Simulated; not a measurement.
**Er³⁺ in [Xe] 4f11: an all-electron calculation**

Aim: the levels, the sizes of the orbitals and the parts of the energy of the erbium ion Er3+.

Program: a radial shooting solver on a logarithmic mesh, Libxc functionals. Level of theory: non-relativistic Kohn-Sham, r2SCAN, spin-polarised, spherical densities, point nucleus; open shells are filled with parallel spins first. These are calculated values, not measurements, unless marked.

## Step 1: The atom as given

* element: erbium (Z = 68)
* charge: +3
* electrons: 65
* configuration: [Xe] 4f11

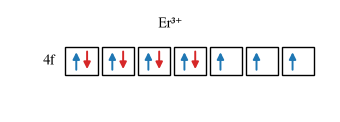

The shells outside the core, filled by Hund's rule for the drawing.

In the logs a row gives level, spin channel, occupation and eigenvalue; Etot, Ekin, Encl (electron-nucleus), Eh (Hartree) and Exc are energies, all in hartree; err is the last residual, it the number of iterations.

## Step 2: Self-consistent calculation

The run's settings:

```text
Z 68
configuration [Xe] 4f11
relativity non-relativistic
functional r2scan,r2scan
spin polarised
nucleus point
```

Launch:

```bash
> python run_ks.py task.json out
```

This one command runs every case of the session in turn.

Log:

```text
1s      1   1.0000       -1967.25900827
2s      1   1.0000        -319.00284548
2p      1   3.0000        -304.35453713
3s      1   1.0000         -72.22210932
3p      1   3.0000         -65.58904523
3d      1   5.0000         -53.25792397
4s      1   1.0000         -15.05993390
4p      1   3.0000         -12.37051637
4d      1   5.0000          -7.54677277
4f      1   7.0000          -1.53049018
5s      1   1.0000          -2.76363495
5p      1   3.0000          -2.01988431
1s      2   1.0000       -1967.25888829
2s      2   1.0000        -319.00199853
2p      2   3.0000        -304.35377929
3s      2   1.0000         -72.14064340
3p      2   3.0000         -65.51485954
3d      2   5.0000         -53.20472156
4s      2   1.0000         -14.92539178
4p      2   3.0000         -12.23535797
4d      2   5.0000          -7.41115909
4f      2   4.0000          -1.40548575
5s      2   1.0000          -2.71767288
5p      2   3.0000          -1.98510279
Etot -12500.505440350473
Ekin 12497.006436257969
Encl -29657.16192160494
Eh 4924.947723756816
Exc -265.29767876031804
err 1.0578090410013178e-07
it 14
```

Wall time 0.3 s (1 thread of Arm Neoverse N1, shared host); peak memory 0.23 GiB.

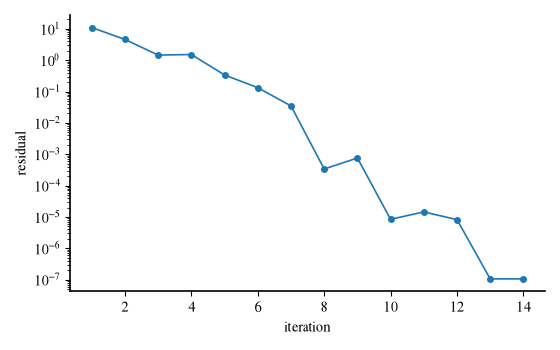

Residual of the self-consistent cycle.

## Step 3: Shells

Sizes of the orbitals, from the radial functions (bohr):

| level | occupation | energy (eV) | <r> | outermost maximum (interpolated) | 90 % within | nodes |
| --- | --- | --- | --- | --- | --- | --- |
| 1s up | 1 | -53532 | 0.02230 | 0.0148 | 0.0396 | 0 |
| 1s down | 1 | -53532 | 0.02230 | 0.0148 | 0.0396 | 0 |
| 2s up | 1 | -8680.5 | 0.09459 | 0.0808 | 0.145 | 1 |
| 2s down | 1 | -8680.5 | 0.09459 | 0.0808 | 0.145 | 1 |
| 2p up | 3 | -8281.9 | 0.08016 | 0.0629 | 0.129 | 0 |
| 2p down | 3 | -8281.9 | 0.08016 | 0.0629 | 0.129 | 0 |
| 3s up | 1 | -1965.3 | 0.2422 | 0.223 | 0.354 | 2 |
| 3s down | 1 | -1963.0 | 0.2420 | 0.223 | 0.353 | 2 |
| 3p up | 3 | -1784.8 | 0.2322 | 0.211 | 0.346 | 1 |
| 3p down | 3 | -1782.8 | 0.2320 | 0.211 | 0.346 | 1 |
| 3d up | 5 | -1449.2 | 0.2052 | 0.168 | 0.318 | 0 |
| 3d down | 5 | -1447.8 | 0.2050 | 0.168 | 0.318 | 0 |
| 4s up | 1 | -409.80 | 0.5445 | 0.507 | 0.781 | 3 |
| 4s down | 1 | -406.14 | 0.5447 | 0.507 | 0.781 | 3 |
| 4p up | 3 | -336.62 | 0.5557 | 0.511 | 0.807 | 2 |
| 4p down | 3 | -332.94 | 0.5561 | 0.511 | 0.807 | 2 |
| 4d up | 5 | -205.36 | 0.5836 | 0.514 | 0.875 | 1 |
| 4d down | 5 | -201.67 | 0.5844 | 0.514 | 0.876 | 1 |
| 5s up | 1 | -75.202 | 1.322 | 1.19 | 1.90 | 4 |
| 5s down | 1 | -73.952 | 1.335 | 1.20 | 1.92 | 4 |
| 5p up | 3 | -54.964 | 1.464 | 1.29 | 2.13 | 3 |
| 5p down | 3 | -54.017 | 1.480 | 1.30 | 2.15 | 3 |
| 4f up | 7 | -41.647 | 0.7282 | 0.498 | 1.23 | 0 |
| 4f down | 4 | -38.245 | 0.7433 | 0.499 | 1.27 | 0 |

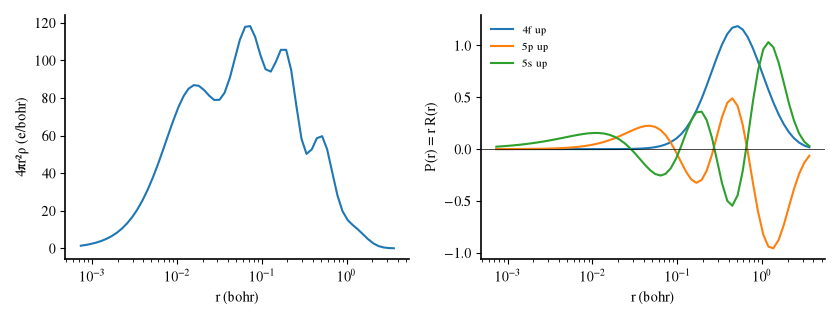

Radial density (left) and radial functions of outer levels (right).

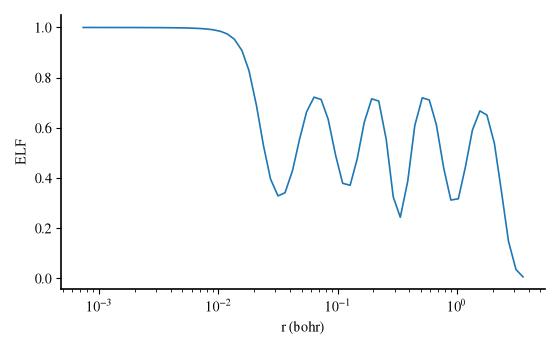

Electron localisation function against radius.

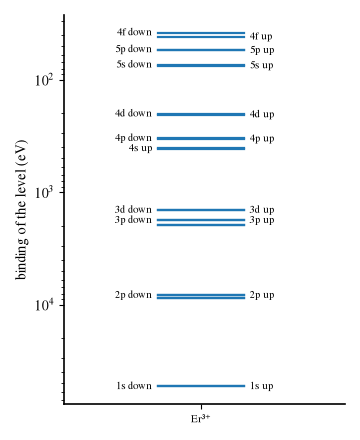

Level scheme on a logarithmic scale; filled levels blue, empty ones red.

Slater integrals of the outer shells (eV):

| integral | shells | value |
| --- | --- | --- |
| F0 | 4f, 4f | 34.695 |
| F2 | 4f, 4f | 16.505 |
| F4 | 4f, 4f | 10.359 |
| F6 | 4f, 4f | 7.454 |
| F0 | 4f, 5p | 20.360 |
| F2 | 4f, 5p | 6.537 |
| G2 | 4f, 5p | 3.052 |
| G4 | 4f, 5p | 2.416 |
| F0 | 4f, 5s | 22.099 |
| G3 | 4f, 5s | 3.342 |

X-ray form factor f at sin θ/λ (1/Å): 0.05: 64.38, 0.15: 59.97, 0.25: 53.35, 0.4: 43.73, 0.6: 34.17, 1: 22.15, 1.5: 15.67.

## Step 4: Summary of results

| quantity | value |
| --- | --- |
| total energy | -12500.5054 hartree |
| exchange-correlation share of it | 2.12 % |
| −T/E | 0.9997 |
| highest occupied level | 4f down, -38.245 eV |
| most extended occupied level | 5p down, <r> = 1.48 bohr |
| radius at density 0.001 e/bohr³ | 3.15 bohr |
| maxima of the radial density | 4 |
| ionisation energy, NIST | 42.42 (semi-emp.) eV |

**Reading.** The radial density shows 4 maxima for 5 occupied principal shells; where shells overlap, one shows as a shoulder or not at all. −T/E = 0.9997, near the virial value of 1. The top level binds by 38.245 eV, 90 % of the NIST ionisation energy of 42.42 eV. Relativity is left out here, which matters for elements this heavy. Open shells are spherical and high-spin; term and fine-structure splittings are not resolved.
